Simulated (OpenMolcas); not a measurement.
Pr³⁺: multiconfigurational calculation

- system: Pr³⁺, among 6 point charges of −1 e at 2.21 Å, octahedron (Oh), whose field is part of the energies.
- method: state-averaged SS-CASPT2, IPEA shift 0.25, imaginary shift 0.1 hartree, closed shells 5s 5p correlated, active space 2 electrons in the shell 4f, basis ANO-RCC-VTZP, DKH2 scalar Hamiltonian, spin-orbit coupling by RASSI with atomic mean-field integrals (OpenMolcas)

The input:
```
&GATEWAY
Coord
1

Pr 0.0 0.0 0.0
Basis=ANO-RCC-VTZP
Group=XYZ
NoMove
AngMom=0.0 0.0 0.0
AMFI
XField
3 Angstrom 0
2.210000 0.000000 0.000000 -1.000000
0.000000 2.210000 0.000000 -1.000000
0.000000 0.000000 2.210000 -1.000000
&SEWARD
&RASSCF
FileOrb=start.orb
Symmetry=1
Spin=3
nActEl=2 0 0
Inactive=15 12
Ras2=0 7
CIRoot=21 21 1
SDav=21
CIMx=300
Iter=120 100
PrWF=0.3
OrbListing=Nothing
MaxOrb=0
>>> COPY $Project.JobIph JOB001
&RASSCF
FileOrb=start.orb
Symmetry=1
Spin=1
nActEl=2 0 0
Inactive=15 12
Ras2=0 7
CIRoot=28 28 1
SDav=28
CIMx=300
Iter=120 100
PrWF=0.3
OrbListing=Nothing
MaxOrb=0
CIOnly
>>> COPY $Project.JobIph JOB002
&RASSI
NrOfJobIphs=2 21 27
1 2 3 4 5 6 7 8 9 10 11 12 13 14 15 16 17 18 19 20 21
1 2 3 4 5 6 7 8 9 10 11 12 13 14 15 16 17 18 19 20 21 22 23 24 25 26 27
IphNames
JOB001
JOB002
EJob
SpinOrbit
DIPRint=1.0
SOCoupling=1000.0
Subsets=2
Property=9
'ANGMOM' 1 'ANGMOM' 2 'ANGMOM' 3 'MLTPL  1' 1 'MLTPL  1' 2 'MLTPL  1' 3
'AMFI' 1 'AMFI' 2 'AMFI' 3
SOProperty=3
'ANGMOM' 1 'ANGMOM' 2 'ANGMOM' 3
>>> COPY JOB001 $Project.JobIph
&CASPT2
Multistate=21 1 2 3 4 5 6 7 8 9 10 11 12 13 14 15 16 17 18 19 20 21
NoMult
Frozen=14 9
IPEA=0.25
Imaginary=0.1
MaxIter=60
WThr=0.0 0.3 0.05
PrWF=0.5
NoMix
>>> COPY JOB002 $Project.JobIph
&CASPT2
Multistate=27 1 2 3 4 5 6 7 8 9 10 11 12 13 14 15 16 17 18 19 20 21 22
23 24 25 26 27
NoMult
Frozen=14 9
IPEA=0.25
Imaginary=0.1
MaxIter=60
WThr=0.0 0.3 0.05
PrWF=0.5
NoMix
```

The file start.orb holds starting orbitals from an earlier step. A driver script formed the levels outside the program, from RASSI's spin-orbit matrix and the CASPT2 energies (for multi-state variants, the effective Hamiltonian), averaged over the components of each term or state. The log and the time are those of the CASPT2 step.

Hardware: 1 CPU thread, shared host.

Output (extracts):
```
--- CASPT2 ---
Orbital specifications:
      -----------------------

      Symmetry species                           1   2
                                                ag  au
      Frozen orbitals                           14   9
      Inactive orbitals                          1   3
      Active orbitals                            0   7
      Secondary orbitals                        36  34
      Deleted orbitals                           0   0
      Number of basis functions                 51  53
Type of calculation                        SS-CASPT2
      Fock operator                              state-specific
      IPEA shift                                 0.25
      Real shift                                 0.00
      Imaginary shift                            0.10
      The input orbitals will be transformed to quasi-canonical
Reference energy:       -9232.8006555632
      E2 (Non-variational):      -0.2504309887
      Shift correction:          -0.0002111094
      E2 (Variational):          -0.2506420981
      Total energy:           -9233.0512976613
      Residual norm:              0.0000002867
      Reference weight:           0.93867
      Contributions to the CASPT2 correlation energy
      Active & Virtual Only:         -0.0050722627
      One Inactive Excited:          -0.0696713918
      Two Inactive Excited:          -0.1756873341
Reference energy:       -9232.8006555632
      E2 (Non-variational):      -0.2504284722
      Shift correction:          -0.0002110915
      E2 (Variational):          -0.2506395637
      Total energy:           -9233.0512951269
      Residual norm:              0.0000002872
      Reference weight:           0.93868
      Contributions to the CASPT2 correlation energy
      Active & Virtual Only:         -0.0050722214
      One Inactive Excited:          -0.0696688874
      Two Inactive Excited:          -0.1756873634
::    CASPT2 Root  1     Total energy:  -9233.05129766
::    CASPT2 Root  2     Total energy:  -9233.05129513
::    CASPT2 Root  3     Total energy:  -9233.05131303
::    CASPT2 Root  4     Total energy:  -9233.04980149
::    CASPT2 Root  5     Total energy:  -9233.04979565
::    CASPT2 Root  6     Total energy:  -9233.04979135
::    CASPT2 Root  7     Total energy:  -9233.04797606
::    CASPT2 Root  8     Total energy:  -9233.04802497
::    CASPT2 Root  9     Total energy:  -9233.04843587
::    CASPT2 Root 10     Total energy:  -9233.04839952
::    CASPT2 Root 11     Total energy:  -9233.04842479
::    CASPT2 Root 12     Total energy:  -9233.02864614
::    CASPT2 Root 13     Total energy:  -9233.02865652
::    CASPT2 Root 14     Total energy:  -9233.02864974
::    CASPT2 Root 15     Total energy:  -9233.02837357
::    CASPT2 Root 16     Total energy:  -9233.02837350
::    CASPT2 Root 17     Total energy:  -9233.02837221
::    CASPT2 Root 18     Total energy:  -9233.02774320
::    CASPT2 Root 19     Total energy:  -9232.94481790
::    CASPT2 Root 20     Total energy:  -9232.94483864
::    CASPT2 Root 21     Total energy:  -9232.94482545
--- CASPT2 ---
Orbital specifications:
      -----------------------

      Symmetry species                           1   2
                                                ag  au
      Frozen orbitals                           14   9
      Inactive orbitals                          1   3
      Active orbitals                            0   7
      Secondary orbitals                        36  34
      Deleted orbitals                           0   0
      Number of basis functions                 51  53
Type of calculation                        SS-CASPT2
      Fock operator                              state-specific
      IPEA shift                                 0.25
      Real shift                                 0.00
      Imaginary shift                            0.10
      The input orbitals will be transformed to quasi-canonical
Reference energy:       -9232.7695439866
      E2 (Non-variational):      -0.2510930027
      Shift correction:          -0.0002287058
      E2 (Variational):          -0.2513217086
      Total energy:           -9233.0208656952
      Residual norm:              0.0000006186
      Reference weight:           0.93840
      Contributions to the CASPT2 correlation energy
      Active & Virtual Only:         -0.0081686369
      One Inactive Excited:          -0.0673315519
      Two Inactive Excited:          -0.1755928140
Reference energy:       -9232.7690305177
      E2 (Non-variational):      -0.2540811170
      Shift correction:          -0.0006455506
      E2 (Variational):          -0.2547266675
      Total energy:           -9233.0237571852
      Residual norm:              0.0000003970
      Reference weight:           0.93336
      Contributions to the CASPT2 correlation energy
      Active & Virtual Only:         -0.0094598392
      One Inactive Excited:          -0.0689056016
      Two Inactive Excited:          -0.1757156762
::    CASPT2 Root  1     Total energy:  -9233.02086570
::    CASPT2 Root  2     Total energy:  -9233.02375719
::    CASPT2 Root  3     Total energy:  -9233.02411213
::    CASPT2 Root  4     Total energy:  -9233.02369453
::    CASPT2 Root  5     Total energy:  -9233.02035130
::    CASPT2 Root  6     Total energy:  -9233.02021410
::    CASPT2 Root  7     Total energy:  -9233.01825803
::    CASPT2 Root  8     Total energy:  -9233.01839223
::    CASPT2 Root  9     Total energy:  -9233.01836718
::    CASPT2 Root 10     Total energy:  -9232.97265162
::    CASPT2 Root 11     Total energy:  -9232.97265021
::    CASPT2 Root 12     Total energy:  -9232.97265139
::    CASPT2 Root 13     Total energy:  -9232.96917060
::    CASPT2 Root 14     Total energy:  -9232.96919141
::    CASPT2 Root 15     Total energy:  -9232.94827511
::    CASPT2 Root 16     Total energy:  -9232.94792516
::    CASPT2 Root 17     Total energy:  -9232.94617748
::    CASPT2 Root 18     Total energy:  -9232.94626341
::    CASPT2 Root 19     Total energy:  -9232.94622417
::    CASPT2 Root 20     Total energy:  -9232.94623118
::    CASPT2 Root 21     Total energy:  -9232.94623262
::    CASPT2 Root 22     Total energy:  -9232.94504632
::    CASPT2 Root 23     Total energy:  -9232.93939919
::    CASPT2 Root 24     Total energy:  -9232.93970504
::    CASPT2 Root 25     Total energy:  -9232.93972548
::    CASPT2 Root 26     Total energy:  -9232.94172784
::    CASPT2 Root 27     Total energy:  -9232.94178801
```

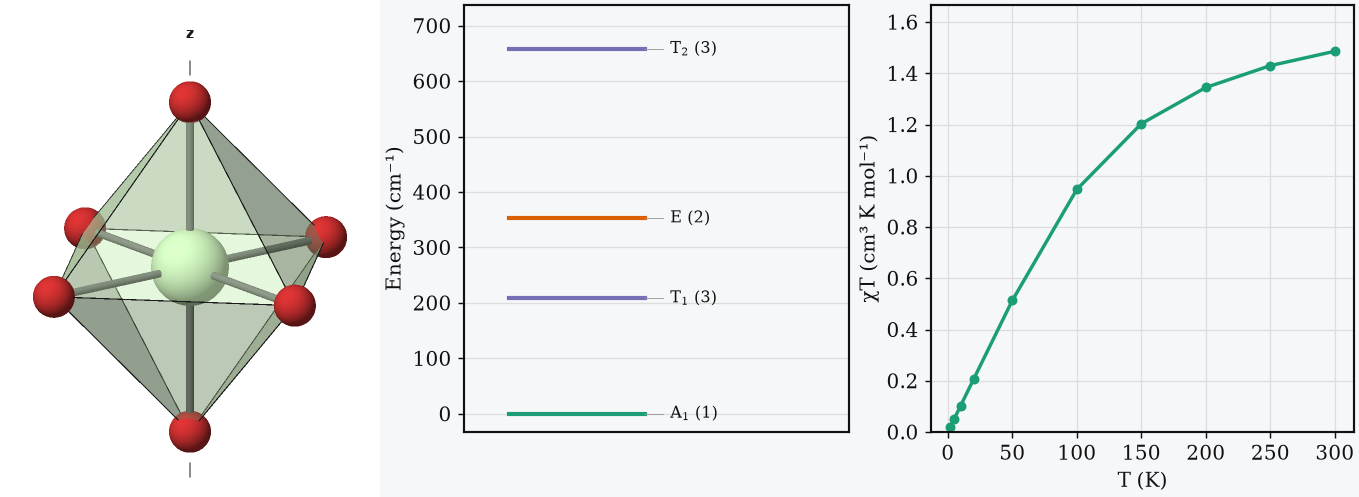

Figure 1. Pr³⁺ (4f²) among 6 point charges of −1 e at 2.21 Å, arranged as: octahedron (Oh), with its levels and susceptibility. Labels give the representation in O, Td, D4 or D3 as the site allows (double group for half-integer spin) where it could be assigned and, in brackets, the degeneracy; spin-free states, where drawn, share the zero of the spin-orbit levels. Powder susceptibility by Van Vleck's formula. The ground level is A₁, non-degenerate, 97 % from states of spin multiplicity 3 (of the 28 states of multiplicity 1, 27 enter the spin-orbit step), effective J = 4.00, with |mJ| = 0 the largest share (58 %). The next level lies at 208 cm⁻¹ (T₁). The lowest J multiplet spreads over 658 cm⁻¹. χT is 0.0206 cm³ K mol⁻¹ at 2 K and 1.49 at 300 K, an effective moment of 3.45 μB.

Results in brief:

```
                                 quantity                                                     value
                                  outcome  converged; degenerate states are split by up to 384 cm⁻¹
      energy of the lowest spin-free term                                       −9233.05130 hartree
    energy of the lowest spin-orbit level                                       −9233.06354 hartree
                CASPT2 correlation energy                                           −0.2506 hartree
largest spread among components of a term                                                383.6 cm⁻¹
                  lowest reference weight                                                     0.924
                                wall time                                                      21 s
```

Notes:

The components of ¹T1, which symmetry makes degenerate, are split by 384 cm⁻¹ in CASPT2, and those of 2 more by over 50 cm⁻¹. This is an artefact; the levels of such states rest on averages and are uncertain by about as much. To bear in mind: point charges have no covalency.

The OpenMolcas run behind this needed 21 s of wall time on one thread (processor not recorded).
